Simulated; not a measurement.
# NaNbO3 (Lueshite): converging the G0W0 gap

How do accuracy and time trade against each other in G0W0 on NaNbO3 (Lueshite)?

Main program and level: unnamed code; G0W0 on LDA, plane waves, PAW.

The database entry behind the starting cell is an old determination (1925), so it need not match the best structure at ambient conditions.

## 1. The structure

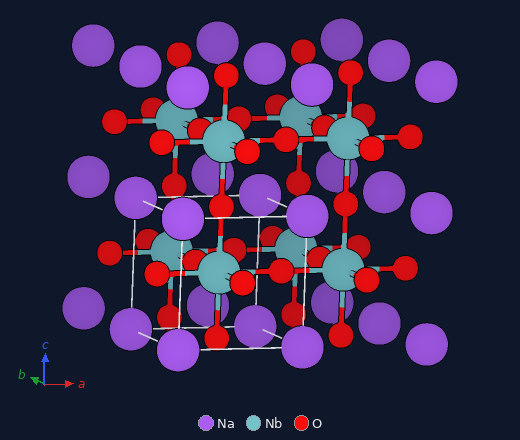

Start, viewed slightly off an axis; sodium purple, niobium teal, oxygen red. 2×2×2 cells are drawn. Some periodic images of atoms are drawn too.

The cell and positions come from the Crystallography Open Database and are kept as given unless a step says otherwise. The default PAW set here is soft_2. Its files were made with PBE.

## 2. 77 empty bands, screening to 69 eV

Now the one-shot GW correction: screening in the RPA, then the self-energy of the levels asked for.

Input file input.yaml:

```yaml
crystal:
  lattice:
    - [3.906, 0.0, 0.0]
    - [0.0, 3.906, 0.0]
    - [0.0, 0.0, 3.906]
  atoms:
    - { symbol: Na, position: [0.0, 0.0, 0.0] }
    - { symbol: Nb, position: [0.5, 0.5, 0.5] }
    - { symbol: O, position: [0.5, 0.5, 0.0] }
    - { symbol: O, position: [0.0, 0.5, 0.5] }
    - { symbol: O, position: [0.5, 0.0, 0.5] }
kpoints:
  mp_grid: { grid: [4, 4, 4] }
hamiltonian:
  xc: lda
scf:
  occupations: { method: fixed }
gw:
  n_empty_bands: 77
  ecut_chi: 69
  qp_bands: [v2, c2]
  qp_kpoints: band_edges
  screening: { model: contour_deformation }
```

Run with:

```bash
$ dft run input.yaml --threads 2 --pin off --max-ram 92160MiB --backend cuda --events-out ev --progress --plain --runs-dir out --devices 1 --max-vram 13GiB  # rebuilt from the run's record
```

Numbers of over 12 decimals in the logs are rounded to 6 here.

The log of the run:

```text
GPUs: using 1 of 1 available (devices: 1).
Engine: dft, x86_64-unknown-linux-gnu
Pseudopotentials: kind: paw
Pseudopotential: Na, paw, valence charge 9, recommended cutoff 420 eV (normal), Na.paw
Pseudopotential: Nb, paw, valence charge 13, recommended cutoff 420 eV (normal), Nb.paw
Pseudopotential: O, paw, valence charge 6, recommended cutoff 420 eV (normal), O.paw
Functional definition: SPW92
  exchange = slater_x
  correlation = pw_c
device memory: the entry about to start is reckoned to put 0.6 GiB on a device that reports 58.0 GiB free (of which the cap on the GPU budget leaves the run 13.0 GiB)
GPU FFT provider: cuFFT
GPU libraries: cuBLAS 13.8.2, cuFFT 12.4.0, cuSOLVER 12.3.4
Crystal: 5 atoms, lattice volume = 59.593 Å³
Basis set: ecut = 420 eV, 1189 PW (Γ)
Bands: 25, of which v1, the nominal top of the filled ones, is band 20 counted from 1 (19 counted from 0)
Symmetry: 48 space group operations
Space group: Pm-3m (ITA 221), of the structure as read, at distance tolerance 3.9e-5 Å
k-points: 10 of 64
Non-local potential: Na, projectors of the file, l = 0: 3, l = 1: 2, l = 2: 1
Non-local potential: Nb, projectors of the file, l = 0: 3, l = 1: 2, l = 2: 2, l = 3: 1
Non-local potential: O, projectors of the file, l = 0: 2, l = 1: 2, l = 2: 1
PAW form: soft (Blöchl's): semilocal exchange-correlation on the pseudo side does not see the compensation charge
PAW frozen core: Na, regenerated for the run's functional, and the local potential with it (the file was generated under x = pbe(κ = 0.804, μ = 0.219515), c = pbe(β = 0.066725))
PAW frozen core: Nb, regenerated for the run's functional, and the local potential with it (the file was generated under x = pbe(κ = 0.804, μ = 0.219515), c = pbe(β = 0.066725))
PAW frozen core: O, regenerated for the run's functional, and the local potential with it (the file was generated under x = pbe(κ = 0.804, μ = 0.219515), c = pbe(β = 0.066725))
PAW one-centre angular grid: Na, 110 points (default); XC on 64 Gauss nodes
PAW one-centre angular grid: Nb, 590 points (default); XC on 64 Gauss nodes
PAW one-centre angular grid: O, 110 points (default); XC on 64 Gauss nodes
Initial density: superposition of atomic densities (neutral atoms: chi_scale 0, normalization atom), corrected by the library's trained network
Initial wavefunctions: pseudopotential atomic-orbital guess
GPU buffer pool allocated for 19683 grid points (all kernels)
GPU transforms: local potential and band sums: pruned to the plane-wave sphere, on 25×27×27
Functional: x = slater, c = lda
SCF iter   1: F=—  HF=-7580.148028 eV  |F-HF|=—  |Δ(HF+E_count)|=         —  Δρ=1.75e-2  dr2=1.62e-1  ethr=1.77e-3  ⟨swp⟩=4.4  Hψ=1048  notcnv=0  defer=21
preconditioner: auto → Resta (q_TF=auto, 2.553 Å⁻¹)  ε∞=4.2  [insulator: Δε(μ)=1.407 eV  Ē_g=14.673 eV  n_scr=18 (ndim 8)  ℏωp=26.3 eV  f_vac=0.037  ε∞_Penn≈4.2]
SCF iter   2: F=—  HF=-7580.110831 eV  |F-HF|=—  |Δ(HF+E_count)|=   3.72e-2  Δρ=6.20e-3  dr2=1.65e-2  ethr=4.06e-4  ⟨swp⟩=2.1  Hψ=438  notcnv=0  defer=24
SCF iter   3: F=—  HF=-7580.106960 eV  |F-HF|=—  |Δ(HF+E_count)|=   3.87e-3  Δρ=2.37e-3  dr2=3.00e-3  ethr=4.13e-5  ⟨swp⟩=2.0  Hψ=365  notcnv=0  defer=24
SCF iter   4: F=—  HF=-7580.105952 eV  |F-HF|=—  |Δ(HF+E_count)|=   1.01e-3  Δρ=5.26e-4  dr2=1.81e-4  ethr=7.50e-6  ⟨swp⟩=2.0  Hψ=345  notcnv=0  defer=25
SCF iter   5: F=—  HF=-7580.105893 eV  |F-HF|=—  |Δ(HF+E_count)|=   5.91e-5  Δρ=1.27e-4  dr2=1.55e-5  ethr=4.53e-7  ⟨swp⟩=2.4  Hψ=379  notcnv=0  defer=12
SCF iter   6: F=—  HF=-7580.105888 eV  |F-HF|=—  |Δ(HF+E_count)|=   4.35e-6  Δρ=3.38e-5  dr2=7.29e-7  ethr=3.88e-8  ⟨swp⟩=2.1  Hψ=361  notcnv=0  defer=10
SCF iter   7: F=-7580.105888 eV  HF=-7580.105888 eV  |F-HF|=1.04e-9  |Δ(HF+E_count)|=   1.91e-7  Δρ=4.74e-6  dr2=1.37e-8  ethr=2.50e-10  ⟨swp⟩=7.3  Hψ=775  notcnv=0
SCF 1 converged in 7 iterations: F = -7580.105888 eV  dr2 = 1.37e-8
  greatest PAW one-centre occupation: 0.999 electrons in one spin orbital (limit 2), on the Na atom at site 0 (counted from 0), in its partial waves of l = 0
device memory: the entry about to start is reckoned to put 0.7 GiB on a device that reports 58.0 GiB free (of which the cap on the GPU budget leaves the run 13.0 GiB)
NSCF: frozen V_eff on 10 k-points, pencils in batches of 32, up to order 100
the band table was solved once the SCF had ended and its energy, with any forces and stress, was formed, with the checks that follow a solve (1078 applications of the Hamiltonian). They found nothing against the state; the energy, forces and stress were not computed again (output.eigenvalues in the input reference)
device memory: the entry about to start is reckoned to put 1.1 GiB on a device that reports 58.2 GiB free (of which the cap on the GPU budget leaves the run 13.0 GiB)
NSCF: frozen V_eff on 10 k-points
G₀W₀ screening: q 1/10
[... further progress lines ...]
SCF converged after 7 iterations
Free energy (F): -7580.105888 eV
Harris-Foulkes:  -7580.105888 eV  (|F-HF|=1.04e-9)
Internal energy: -7580.105888 eV  (E = F + TS)
E sigma→0 (E₀):  -7580.105888 eV
Fermi energy:    7.461454 eV
--- Per-component energies (eV) ---
  E_band       = -370.339530
  E_kinetic    = 1042.095548
  E_local      = -3097.783658  (includes V_loc(G=0)·N_el)
  E_nonlocal   = 384.339489
  E_hartree    = 1052.339446
  E_xc         = -431.503835
  E_vxc        = -543.766020  (∫ρ·V_xc dr)
  E_paw        = -3649.674347  (= ΣΔE_a)
  E_vpaw       = -259.906918  (= ΣTr[D̂ρ^β])
  E_aug_tail   = 0.007500  (compensation charges beyond the density's cutoff)
  E_ewald      = -2880.783380
  E_core_change = 0.857349  (= ΣΔE_core)
  E_smearing   = -0.000000  (= −TS)
  E_closure    = -0.000000  (closes the sum)
  Σ components = -7580.105888   (vs F -7580.105888, Δ=0.00e0)
--- Band table (eV; the first three rows and the last of 10) ---
  k-point 0: bands = [... 16 lower, 6.2798, 6.7086, 6.7086, 6.7086, 9.1125, 9.1125, 9.1125, 12.1774, ... 1 higher]
  k-point 1: bands = [... 16 lower, 5.6114, 6.0734, 6.6229, 6.6229, 9.1556, 10.6801, 10.6801, 13.2166, ... 1 higher]
  k-point 2: bands = [... 16 lower, 5.3518, 5.8791, 6.6168, 6.6168, 9.1996, 12.0141, 12.0141, 13.6171, ... 1 higher]
  k-point 9: bands = [... 16 lower, 2.8458, 7.4615, 7.4615, 7.4615, 13.2990, 13.2990, 13.2990, 14.6341, ... 1 higher]
--- G₀W₀: contour deformation, 6 samples at zero and on the imaginary axis and 2 off it, 64 q-points, 77 empty bands' worth ---
  eigenvalues of the whole cell's RPA ε∞ on this k-mesh (on a slab, of 1 + 4πα/V) = 6.8510, 6.8510, 6.8510; static W/v taken at q = 0 is 0.145965
  bands read: the sum over 97 bands ends inside a degenerate multiplet in 4 slots, whose members it reads at an even weight; the widest, k=0: bands 96 to 98 (counted from 1) at 2/3 each
  gw.qp_kpoints: band_edges: 7 of 10 stored k-points solved, in 1 pass; an edge of the gap read off the rows below is read off those points alone
    valence top: of the k-points left out ik 4 came nearest to being solved in a further pass, in band 20 (counted from 1, as in the quasiparticle table): it holds the edge there only if its correction is more favourable than any solved in that band by at least 0.589 eV; those differ by 0.066 eV
    conduction bottom: of the k-points left out ik 3 came nearest to being solved in a further pass, in band 21 (counted from 1, as in the quasiparticle table): it holds the edge there only if its correction is more favourable than any solved in that band by at least 1.516 eV; those differ by 0.124 eV
    ik  band        ε_KS         Σx   Σc(E_QP)       V_xc       Z   E_QP_lin       E_QP  E_QP is
     0    19      6.7086   -26.8681     4.9399   -21.9981  0.7295     6.7785     6.7786  root
     0    20      6.7086   -26.8681     4.9399   -21.9981  0.7295     6.7785     6.7786  root
     0    21      9.1125   -12.6760    -4.6952   -18.7388  0.7778    10.5186    10.4800  root
     0    22      9.1125   -12.6760    -4.6952   -18.7388  0.7778    10.5186    10.4800  root
     1    19      6.6229   -26.6692     4.9384   -21.7824  0.7271     6.6744     6.6744  root
     1    20      6.6229   -26.6692     4.9384   -21.7824  0.7271     6.6744     6.6744  root
     1    21      9.1556   -12.7314    -4.7263   -18.8331  0.7771    10.5705    10.5310  root
     1    22     10.6801   -14.4540    -4.5286   -20.3924  0.7522    12.1392    12.0899  root
     2    19      6.6168   -26.6448     4.9545   -21.7375  0.7264     6.6639     6.6640  root
     2    20      6.6168   -26.6448     4.9545   -21.7375  0.7264     6.6639     6.6640  root
     2    21      9.1996   -12.7903    -4.7579   -18.9315  0.7763    10.6234    10.5829  root
     2    22     12.0141   -15.2457    -5.0825   -21.8057  0.7244    13.5674    13.4916  root
     5    19      6.0729   -27.5375     5.1362   -22.4011  0.7301     6.0727     6.0727  root
     5    20      7.4391   -26.0225     4.8793   -21.2007  0.7211     7.4965     7.4966  root
     5    21     12.0478   -15.2432    -5.1467   -21.8715  0.7231    13.6060    13.5294  root
     5    22     12.0478   -15.2432    -5.1467   -21.8715  0.7231    13.6060    13.5294  root
     7    19      6.6539   -24.9522     4.8433   -20.0740  0.7156     6.6189     6.6190  root
     7    20      6.9851   -25.4872     4.8883   -20.6029  0.7172     6.9892     6.9892  root
     7    21     11.4746   -13.8942    -5.1345   -20.4745  0.7440    12.9826    12.9204  root
     7    22     12.3951   -14.1409    -5.5520   -21.1604  0.7272    13.9412    13.8626  root
     8    19      6.8297   -25.2485     4.8731   -20.3600  0.7165     6.8143     6.8143  root
     8    20      7.4497   -26.0439     4.8790   -21.2239  0.7212     7.5086     7.5087  root
     8    21     12.5084   -14.4559    -5.6231   -21.5595  0.7213    14.0720    13.9889  root
     8    22     12.5084   -14.4559    -5.6231   -21.5595  0.7213    14.0720    13.9889  root
     9    19      7.4615   -26.0648     4.8793   -21.2448  0.7213     7.5207     7.5208  root
     9    20      7.4615   -26.0648     4.8793   -21.2448  0.7213     7.5207     7.5208  root
     9    21     13.2990   -14.5903    -6.2275   -22.3090  0.6994    14.8778    14.7903  root
     9    22     13.2990   -14.5903    -6.2275   -22.3090  0.6994    14.8778    14.7903  root
```

Elapsed: 4.9 s, on 1 × NVIDIA H100 80GB HBM3 (shared by 6 runs) with 2 threads of AMD EPYC 7R13 (Zen 3), shared host; peak memory 1 GiB.

Reading the cycles: dr2 is the Hartree energy of the density residual (eV), the measure of convergence; HF is the Harris–Foulkes estimate of the energy, which meets the free energy F at convergence.

This step gave:

| Quantity | Value |
| --- | --- |
| bands summed | 97 |
| RPA ε∞ on this mesh (eigenvalues) | 6.851, 6.851, 6.851 |
| plane waves in the screening matrix | 81 |
| q-points in the mesh | 64 |
| G0W0 gap on the mesh | 2.959 eV |
| k of the valence top | -0.5, -0.5, -0.5 |
| k of the conduction bottom | 0, 0, 0 |
| starting gap on the mesh | 1.651 eV |
| Z at the valence top | 0.7213 |
| Z at the conduction bottom | 0.7778 |
| least direct G0W0 gap on the computed points | 3.701 eV |

The gap on the mesh goes from 1.65 eV to 2.96 eV, a correction of +1.31 eV. Between the two edge states, bare exchange in place of the xc potential would open the gap by 10.88 eV, and correlation takes back 9.57 eV.

## 3. 219 empty bands, screening to 138 eV

Bands and screening cutoff are moved together, since each hides the error of the other.

Edit input.yaml of step 2 so:

```diff
@@ -18,4 +18,4 @@
 gw:
-  n_empty_bands: 77
-  ecut_chi: 69
+  n_empty_bands: 219
+  ecut_chi: 138
   qp_bands: [v2, c2]
```

The log of the run:

```text
GPUs: using 1 of 1 available (devices: 1).
[...]
GPU FFT provider: cuFFT
GPU libraries: cuBLAS 13.8.2, cuFFT 12.4.0, cuSOLVER 12.3.4
Crystal: 5 atoms, lattice volume = 59.593 Å³
Basis set: ecut = 420 eV, 1189 PW (Γ)
Bands: 25, of which v1, the nominal top of the filled ones, is band 20 counted from 1 (19 counted from 0)
Symmetry: 48 space group operations
[...]
k-points: 10 of 64
[...]
GPU buffer pool allocated for 19683 grid points (all kernels)
[...]
SCF iter   1: F=—  HF=-7580.148028 eV  |F-HF|=—  |Δ(HF+E_count)|=         —  Δρ=1.75e-2  dr2=1.62e-1  ethr=1.77e-3  ⟨swp⟩=4.4  Hψ=1048  notcnv=0  defer=21
[...]
SCF iter   7: F=-7580.105888 eV  HF=-7580.105888 eV  |F-HF|=1.04e-9  |Δ(HF+E_count)|=   1.91e-7  Δρ=4.74e-6  dr2=1.37e-8  ethr=2.50e-10  ⟨swp⟩=7.3  Hψ=775  notcnv=0
SCF 1 converged in 7 iterations: F = -7580.105888 eV  dr2 = 1.37e-8
[...]
NSCF: frozen V_eff on 10 k-points, pencils in batches of 32, up to order 100
[...]
NSCF: frozen V_eff on 10 k-points
G₀W₀ screening: q 1/10
[... further progress lines ...]
SCF converged after 7 iterations
Free energy (F): -7580.105888 eV
[...]
Internal energy: -7580.105888 eV  (E = F + TS)
E sigma→0 (E₀):  -7580.105888 eV
Fermi energy:    7.461454 eV
[...]
--- Band table (eV; the first three rows and the last of 10) ---
  k-point 0: bands = [... 16 lower, 6.2798, 6.7086, 6.7086, 6.7086, 9.1125, 9.1125, 9.1125, 12.1774, ... 1 higher]
  k-point 1: bands = [... 16 lower, 5.6114, 6.0734, 6.6229, 6.6229, 9.1556, 10.6801, 10.6801, 13.2166, ... 1 higher]
  k-point 2: bands = [... 16 lower, 5.3518, 5.8791, 6.6168, 6.6168, 9.1996, 12.0141, 12.0141, 13.6171, ... 1 higher]
  k-point 9: bands = [... 16 lower, 2.8458, 7.4615, 7.4615, 7.4615, 13.2990, 13.2990, 13.2990, 14.6341, ... 1 higher]
[...]
0    19      6.7086   -26.8681     4.5754   -21.9981  0.7244     6.4122     6.4141  root
     0    20      6.7086   -26.8681     4.5754   -21.9981  0.7244     6.4122     6.4141  root
     0    21      9.1125   -12.6760    -5.0161   -18.7388  0.7732    10.1795    10.1591  root
     0    22      9.1125   -12.6760    -5.0161   -18.7388  0.7732    10.1795    10.1591  root
     1    19      6.6229   -26.6692     4.5848   -21.7824  0.7218     6.3188     6.3208  root
     1    20      6.6229   -26.6692     4.5848   -21.7824  0.7218     6.3188     6.3208  root
     1    21      9.1556   -12.7314    -5.0488   -18.8331  0.7725    10.2293    10.2085  root
     1    22     10.6801   -14.4540    -4.8832   -20.3924  0.7461    11.7607    11.7354  root
[...]
9    19      7.4615   -26.0648     4.5561   -21.2448  0.7135     7.1960     7.1975  root
     9    20      7.4615   -26.0648     4.5561   -21.2448  0.7135     7.1960     7.1975  root
     9    21     13.2990   -14.5903    -6.6047   -22.3090  0.6924    14.4543    14.4130  root
     9    22     13.2990   -14.5903    -6.6047   -22.3090  0.6924    14.4543    14.4130  root
```

Run time: 6.9 s. Hardware: 1 × NVIDIA H100 80GB HBM3 (shared by 6 runs) with 2 threads; peak memory 1.2 GiB.

Numbers from this step:

- bands summed: 239
- RPA ε∞ on this mesh (eigenvalues): 6.796, 6.796, 6.796
- plane waves in the screening matrix: 203
- q-points in the mesh: 64
- G0W0 gap on the mesh: 2.962 eV
- k of the valence top: -0.5, -0.5, -0.5
- k of the conduction bottom: 0, 0, 0
- starting gap on the mesh: 1.651 eV
- Z at the valence top: 0.7135
- Z at the conduction bottom: 0.7732
- least direct G0W0 gap on the computed points: 3.745 eV

Against the run with 4×4×4 mesh, 77 empty bands, screening to 69 eV, the gap moves by +0.002 eV.

## 4. 472 empty bands, screening to 230 eV

Edit input.yaml of step 3 so:

```diff
@@ -18,4 +18,4 @@
 gw:
-  n_empty_bands: 219
-  ecut_chi: 138
+  n_empty_bands: 472
+  ecut_chi: 230.0
   qp_bands: [v2, c2]
```

The log of the run:

```text
GPUs: using 1 of 1 available (devices: 1).
[...]
GPU FFT provider: cuFFT
GPU libraries: cuBLAS 13.8.2, cuFFT 12.4.0, cuSOLVER 12.3.4
Crystal: 5 atoms, lattice volume = 59.593 Å³
Basis set: ecut = 420 eV, 1189 PW (Γ)
Bands: 25, of which v1, the nominal top of the filled ones, is band 20 counted from 1 (19 counted from 0)
Symmetry: 48 space group operations
[...]
k-points: 10 of 64
[...]
1    22     10.6801   -14.4540    -5.0547   -20.3924  0.7435    11.5805    11.5638  root
[...]
9    19      7.4615   -26.0648     4.3309   -21.2448  0.7091     6.9670     6.9723  root
     9    20      7.4615   -26.0648     4.3309   -21.2448  0.7091     6.9670     6.9723  root
     9    21     13.2990   -14.5903    -6.7824   -22.3090  0.6887    14.2617    14.2353  root
     9    22     13.2990   -14.5903    -6.7824   -22.3090  0.6887    14.2617    14.2353  root
[key lines of the parts left out:]
SCF converged after 7 iterations
Free energy (F): -7580.105888 eV
Fermi energy:    7.461454 eV
```

It took 12 s on 1 × NVIDIA H100 80GB HBM3 (shared by 6 runs) with 2 threads; peak memory 1.5 GiB.

This step gave:

```
bands summed                                 : 492
RPA ε∞ on this mesh (eigenvalues)            : 6.777, 6.777, 6.777
plane waves in the screening matrix          : 461
G0W0 gap on the mesh                         : 3.047 eV
k of the valence top                         : -0.5, -0.5, -0.5
k of the conduction bottom                   : 0, 0, 0
starting gap on the mesh                     : 1.651 eV
least direct G0W0 gap on the computed points : 3.856 eV
```

Against the run with 4×4×4 mesh, 219 empty bands, screening to 138 eV, the gap moves by +0.09 eV.

(Continued in part 2 of 2.)

[Paths, hosts, dates, memory and timing lines, banners, echoed tables and standing remarks are left out of the program output.]

[Logs are printed without paths, hosts, clocks, repeated set-up lines and the standing remarks that a program may print on its own settings, such as how far it seeks lower states.]

[Runs of the session that timed out or met a known fault of the program may be left out.]

[Cells called generated may have been cut or substituted from an entry of the Crystallography Open Database or the Materials Project.]

[Hosts, paths, dates, database ids (printed as entryN), source tags and the programs' standing remarks are cut or masked in the printed files.]
